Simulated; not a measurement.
Geometry relaxation, with input and output: LiCa (part 1 of 2)

System: LiCa (Pm-3m, 2 atoms in the cell).
Method: DFT r2SCAN, scalar-relativistic, plane waves, PAW, no spin polarisation.

The structure was made by swapping elements on the sites of another compound; it need not be a known phase. It belongs to a series of runs on one base structure; here: Pb -> Ca on all its sites, cell and atoms relaxed. Figures and captions count atoms from 1; the log counts them from 0 in places.

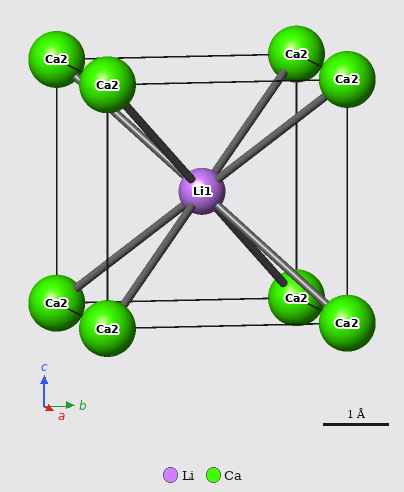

Fig. 1: The structure as given in the input (ball-and-stick view of the cell of the calculation, seen slightly off an axis; atoms are numbered from 1 in the order of the input). An atom can appear more than once, as a periodic image.

## Input
```yaml
crystal:
  lattice:
    - [3.8052570233, 0.0, 0.0]
    - [0.0, 3.8052570233, 0.0]
    - [0.0, 0.0, 3.8052570233]
  atoms:
    - { symbol: Li, position: [0.5, 0.5, 0.5] }
    - { symbol: Ca, position: [0.0, 0.0, 0.0] }
basis:
  ecutwfc: 500
kpoints:
  mp_grid: { grid: [12, 12, 12] }
hamiltonian:
  xc: r2scan
scf:
  occupations: { method: gaussian, width: 0.1 }
output:
  forces: true
  stress: true
  eigenvalues: true
  write_density: true
  write_potential: true
  elf: true
  volumetric_format: npy
relax:
  adjacent_minimum: "off"
  f_tol: 0.01
  max_steps: 60
  cell: { stress_tol: 0.1 }
```

Machine: 1 thread of Arm Neoverse V1, 24 GiB of memory available, shared host.

Launched with:
```bash
dft run input.yaml --threads 1 --pin off --max-ram 2560MiB --backend cpu --events-out ev --progress --plain --runs-dir out
```

## What the program printed
```
Engine: dft, aarch64-unknown-linux-gnu
Pseudopotentials: kind: paw
Pseudopotential: Li, paw, valence charge 3, recommended cutoff 500 eV (meta_gga), Li.paw
Pseudopotential: Ca, paw, valence charge 10, recommended cutoff 500 eV (meta_gga), Ca.paw
Functional definition: r2SCAN
  parameter k0 = 0.174
  parameter k1 = 0.065
  parameter a1 = 4.9479
  exchange = r2scan_x(k0 = k0, k1 = k1, a1 = a1)
  correlation = r2scan_c
Crystal: 2 atoms, lattice volume = 55.100 Å³
Basis set: ecut = 500 eV, 1365 PW (Γ), exchange–correlation on 120×120×120 points (64 copies of the dense FFT grid, shifted against one another)
Bands: 11, of which v1, the nominal top of the filled ones, is band 7 counted from 1 (6 counted from 0)
Symmetry: 48 space group operations
Space group: Pm-3m (ITA 221), of the structure as read, at distance tolerance 3.8e-5 Å
k-points: 84 of 1728
Non-local potential: Li, projectors of the file, l = 0: 3, l = 1: 2, l = 2: 1
Non-local potential: Ca, projectors of the file, l = 0: 3, l = 1: 2, l = 2: 2
PAW form: soft (Blöchl's): semilocal exchange-correlation on the pseudo side does not see the compensation charge
PAW frozen core: Ca, regenerated for the run's functional (the file was generated under x = pbe(κ = 0.804, μ = 0.2195149727645171), c = pbe(β = 0.06672455060314922))
PAW one-centre angular grid: Li, 302 points (default); XC on 327 of its mesh's 2665 points in the sphere
PAW one-centre angular grid: Ca, 302 points (default); XC on 160 Gauss nodes
Initial density: superposition of atomic densities (neutral atoms: chi_scale 0, normalization atom), corrected by the library's trained network
Initial wavefunctions: pseudopotential atomic-orbital guess
Functional: x = r2scan, c = r2scan; τ floored in thin density (d = 2e-4 eV/Å³)
SCF iter   1: F=—  HF=-2026.691398 eV  |F-HF|=—  |Δ(HF+E_count)|=         —  Δρ=4.12e-3  dr2=9.88e-3  dr2_τ=2.20e-3  ethr=1.77e-3  ⟨swp⟩=6.1  Hψ=6700  notcnv=0
preconditioner: auto → none  [metal: Δε(μ)=0.017 eV  Ē_g=3.913 eV  σ=0.100 eV  W_gap=0.09  n_scr=6 (ndim 8)  ℏωp=8.7 eV  f_vac=0.000  D(μ)=1.59/eV (n_scr^D=6)  sad-step TF]
SCF iter   2: F=—  HF=-2026.719399 eV  |F-HF|=—  |Δ(HF+E_count)|=   2.80e-2  Δρ=2.24e-3  dr2=3.82e-3  dr2_τ=6.32e-5  ethr=7.60e-5  ⟨swp⟩=2.0  Hψ=2333  notcnv=0  defer=19
SCF iter   3: F=—  HF=-2026.718621 eV  |F-HF|=—  |Δ(HF+E_count)|=   7.79e-4  Δρ=2.31e-4  dr2=2.51e-5  dr2_τ=1.35e-5  ethr=2.94e-5  ⟨swp⟩=2.2  Hψ=1638  notcnv=0  defer=19
SCF iter   4: F=—  HF=-2026.718697 eV  |F-HF|=—  |Δ(HF+E_count)|=   7.65e-5  Δρ=8.88e-5  dr2=2.90e-6  dr2_τ=2.94e-7  ethr=1.93e-7  ⟨swp⟩=2.0  Hψ=1458  notcnv=0  defer=19
SCF iter   5: F=—  HF=-2026.718700 eV  |F-HF|=—  |Δ(HF+E_count)|=   2.76e-6  Δρ=1.67e-5  dr2=1.65e-7  dr2_τ=3.11e-8  ethr=2.23e-8  ⟨swp⟩=2.0  Hψ=1297  notcnv=0  defer=19
SCF iter   6: F=-2026.718700 eV  HF=-2026.718700 eV  |F-HF|=1.48e-9  |Δ(HF+E_count)|=   3.97e-8  Δρ=2.24e-6  dr2=2.34e-9  dr2_τ=2.61e-10  ethr=7.69e-10  ⟨swp⟩=8.9  Hψ=5750  notcnv=0
SCF 1 converged in 6 iterations: F = -2026.718700 eV  dr2 = 2.34e-9
  greatest PAW one-centre occupation: 0.999 electrons in one spin orbital (limit 2), on the Li atom at site 0 (counted from 0), in its partial waves of l = 0
relax step   1: F+E_penalty+E_count = -2026.71869981 eV  Δ(F+E_penalty+E_count) = +0.000e0 eV  max|allowed force component| = 2.758e-29 eV/Å  Δτ_max = 0.0000 Å  P = +3.330 GPa  Ω = 55.100 Å³  (6 SCF iters, dr2 threshold 1.00e-7 eV, accepted)
Crystal: 2 atoms, lattice volume = 62.312 Å³
Basis set: ecut = 500 eV, 1575 PW (Γ), exchange–correlation on 120×120×120 points (64 copies of the dense FFT grid, shifted against one another)
Initial density: handed on by an earlier stage of this run
Initial wavefunctions: those handed on with the density
iter 1 solved again at ethr=1.08e-5 eV; its pass at ethr=3.10e-3 eV (dr2=1.41e-3 eV) is discarded
SCF iter   1: F=—  HF=-2026.615170 eV  |F-HF|=—  |Δ(HF+E_count)|=         —  Δρ=2.21e-3  dr2=1.64e-3  dr2_τ=1.07e-1  ethr=1.08e-5  ⟨swp⟩=2.3  Hψ=7661  notcnv=0
preconditioner: auto → none  [metal: Δε(μ)=0.035 eV  Ē_g=3.647 eV  σ=0.100 eV  W_gap=0.19  n_scr=6 (ndim 8)  ℏωp=8.1 eV  f_vac=0.000  D(μ)=1.39/eV (n_scr^D=6)]
SCF iter   2: F=—  HF=-2026.800513 eV  |F-HF|=—  |Δ(HF+E_count)|=   1.85e-1  Δρ=9.83e-4  dr2=7.14e-4  dr2_τ=1.32e-4  ethr=1.08e-5  ⟨swp⟩=2.0  Hψ=1848  notcnv=0
SCF iter   3: F=—  HF=-2026.800550 eV  |F-HF|=—  |Δ(HF+E_count)|=   3.63e-5  Δρ=4.82e-4  dr2=1.81e-4  dr2_τ=2.30e-6  ethr=5.49e-6  ⟨swp⟩=2.5  Hψ=1398  notcnv=0
SCF iter   4: F=—  HF=-2026.800657 eV  |F-HF|=—  |Δ(HF+E_count)|=   1.08e-4  Δρ=2.53e-4  dr2=2.96e-5  dr2_τ=5.17e-6  ethr=1.39e-6  ⟨swp⟩=2.0  Hψ=1383  notcnv=0
SCF iter   5: F=—  HF=-2026.800654 eV  |F-HF|=—  |Δ(HF+E_count)|=   3.44e-6  Δρ=1.17e-4  dr2=6.01e-6  dr2_τ=9.16e-7  ethr=2.28e-7  ⟨swp⟩=2.4  Hψ=1403  notcnv=0
SCF iter   6: F=—  HF=-2026.800653 eV  |F-HF|=—  |Δ(HF+E_count)|=   1.03e-6  Δρ=5.14e-5  dr2=1.14e-6  dr2_τ=2.08e-7  ethr=4.63e-8  ⟨swp⟩=2.4  Hψ=1393  notcnv=0
SCF iter   7: F=-2026.800653 eV  HF=-2026.800653 eV  |F-HF|=3.75e-9  |Δ(HF+E_count)|=   8.65e-8  Δρ=5.51e-6  dr2=1.26e-8  dr2_τ=2.41e-9  ethr=1.54e-9  ⟨swp⟩=5.9  Hψ=4993  notcnv=0
SCF 2 converged in 7 iterations: F = -2026.800653 eV  dr2 = 1.26e-8
relax step   2: F+E_penalty+E_count = -2026.80065287 eV  Δ(F+E_penalty+E_count) = -8.195e-2 eV  max|allowed force component| = 4.478e-31 eV/Å  Δτ_max = 0.0000 Å  P = +0.559 GPa  Ω = 62.312 Å³  energy of the carried Pulay correction = -4.642e-4 eV  (7 SCF iters, dr2 threshold 2.00e-7 eV, accepted)
Crystal: 2 atoms, lattice volume = 63.998 Å³
Basis set: ecut = 500 eV, 1647 PW (Γ), exchange–correlation on 120×120×120 points (64 copies of the dense FFT grid, shifted against one another)
iter 1 solved again at ethr=5.01e-7 eV; its pass at ethr=3.10e-3 eV (dr2=6.52e-5 eV) is discarded
SCF iter   1: F=—  HF=-2026.793792 eV  |F-HF|=—  |Δ(HF+E_count)|=         —  Δρ=4.34e-4  dr2=7.33e-5  dr2_τ=4.76e-3  ethr=5.01e-7  ⟨swp⟩=2.8  Hψ=7437  notcnv=0
preconditioner: auto → none  [metal: Δε(μ)=0.044 eV  Ē_g=3.605 eV  σ=0.100 eV  W_gap=0.24  n_scr=6 (ndim 8)  ℏωp=8.0 eV  f_vac=0.000  D(μ)=1.34/eV (n_scr^D=6)]
SCF iter   2: F=—  HF=-2026.803888 eV  |F-HF|=—  |Δ(HF+E_count)|=   1.01e-2  Δρ=1.81e-4  dr2=2.71e-5  dr2_τ=6.21e-6  ethr=5.01e-7  ⟨swp⟩=2.3  Hψ=1686  notcnv=0
SCF iter   3: F=—  HF=-2026.803891 eV  |F-HF|=—  |Δ(HF+E_count)|=   2.25e-6  Δρ=8.36e-5  dr2=5.58e-6  dr2_τ=2.36e-7  ethr=2.09e-7  ⟨swp⟩=2.6  Hψ=1403  notcnv=0
SCF iter   4: F=—  HF=-2026.803894 eV  |F-HF|=—  |Δ(HF+E_count)|=   3.16e-6  Δρ=4.44e-5  dr2=1.08e-6  dr2_τ=2.04e-7  ethr=4.29e-8  ⟨swp⟩=2.0  Hψ=1393  notcnv=0
SCF iter   5: F=-2026.803894 eV  HF=-2026.803894 eV  |F-HF|=7.21e-8  |Δ(HF+E_count)|=   3.26e-8  Δρ=1.88e-5  dr2=1.78e-7  dr2_τ=2.96e-8  ethr=1.54e-9  ⟨swp⟩=5.7  Hψ=4985  notcnv=0
SCF 3 converged in 5 iterations: F = -2026.803894 eV  dr2 = 1.78e-7
relax step   3: F+E_penalty+E_count = -2026.80389368 eV  Δ(F+E_penalty+E_count) = -3.241e-3 eV  max|allowed force component| = 1.882e-30 eV/Å  Δτ_max = 0.0000 Å  P = +0.085 GPa  Ω = 63.998 Å³  energy of the carried Pulay correction = -5.647e-4 eV  (5 SCF iters, dr2 threshold 2.00e-7 eV, accepted)
Initial wavefunctions: pseudopotential atomic-orbital guess (no wavefunctions were taken with the density)
iter 1 solved again at ethr=3.29e-7 eV; its pass at ethr=3.10e-3 eV (dr2=4.27e-5 eV) is discarded
SCF iter   1: F=—  HF=-2026.804483 eV  |F-HF|=—  |Δ(HF+E_count)|=         —  Δρ=2.27e-4  dr2=1.64e-6  dr2_τ=4.45e-6  ethr=3.29e-7  ⟨swp⟩=2.4  Hψ=8978  notcnv=0
preconditioner: auto → none  [metal: Δε(μ)=0.043 eV  Ē_g=3.602 eV  σ=0.100 eV  W_gap=0.24  n_scr=6 (ndim 8)  ℏωp=8.0 eV  f_vac=0.000  D(μ)=1.34/eV (n_scr^D=6)]
SCF iter   2: F=—  HF=-2026.804550 eV  |F-HF|=—  |Δ(HF+E_count)|=   6.77e-5  Δρ=1.14e-4  dr2=4.18e-7  dr2_τ=2.47e-6  ethr=1.26e-8  ⟨swp⟩=2.0  Hψ=1498  notcnv=0
SCF iter   3: F=—  HF=-2026.804545 eV  |F-HF|=—  |Δ(HF+E_count)|=   4.99e-6  Δρ=2.24e-5  dr2=3.26e-8  dr2_τ=9.33e-8  ethr=3.22e-9  ⟨swp⟩=2.0  Hψ=1498  notcnv=0
SCF iter   4: F=—  HF=-2026.804545 eV  |F-HF|=—  |Δ(HF+E_count)|=   1.94e-7  Δρ=4.26e-6  dr2=2.88e-9  dr2_τ=3.03e-9  ethr=2.51e-10  ⟨swp⟩=2.0  Hψ=1498  notcnv=0
SCF iter   5: F=—  HF=-2026.804545 eV  |F-HF|=—  |Δ(HF+E_count)|=   4.29e-9  Δρ=8.71e-7  dr2=5.00e-10  dr2_τ=6.10e-11  ethr=2.22e-11  ⟨swp⟩=2.0  Hψ=1477  notcnv=0
SCF iter   6: F=-2026.804545 eV  HF=-2026.804545 eV  |F-HF|=9.09e-13  |Δ(HF+E_count)|=  2.42e-10  Δρ=9.02e-8  dr2=7.64e-12  dr2_τ=4.24e-13  ethr=1.00e-12  ⟨swp⟩=4.0  Hψ=3862  notcnv=0
SCF 4 converged in 6 iterations: F = -2026.804545 eV  dr2 = 7.64e-12
relax step   4: F+E_penalty+E_count = -2026.80454515 eV  Δ(F+E_penalty+E_count) = -6.515e-4 eV  max|allowed force component| = 5.177e-31 eV/Å  Δτ_max = 0.0000 Å  P = +0.089 GPa  Ω = 63.998 Å³  stress off target by 8.91e-2 GPa  SCF on the basis re-selected at this cell (its energy is not comparable with the rows above)  (6 SCF iters)
```

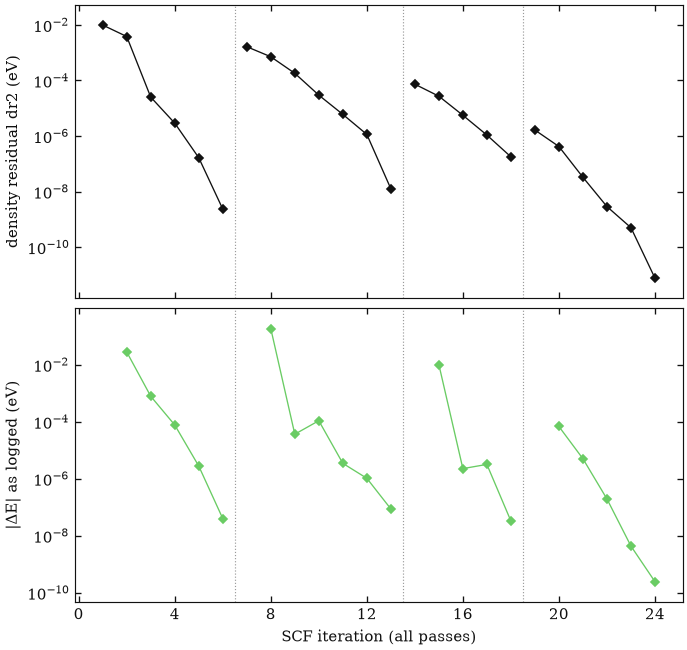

Fig. 2: Convergence of the self-consistent field: density residual dr2 and size of the energy change against the SCF iteration. The dotted lines part the SCF passes of the relaxation: geometry steps, rejected trials and re-solves on a re-selected basis. The passes take 6, 7, 5 and 6 iterations.

The r2SCAN cell relaxation behind this (2 atoms in its input) took 36 s (wall time) on one thread of Arm Neoverse V1. The machine was shared, and the program was a development build.
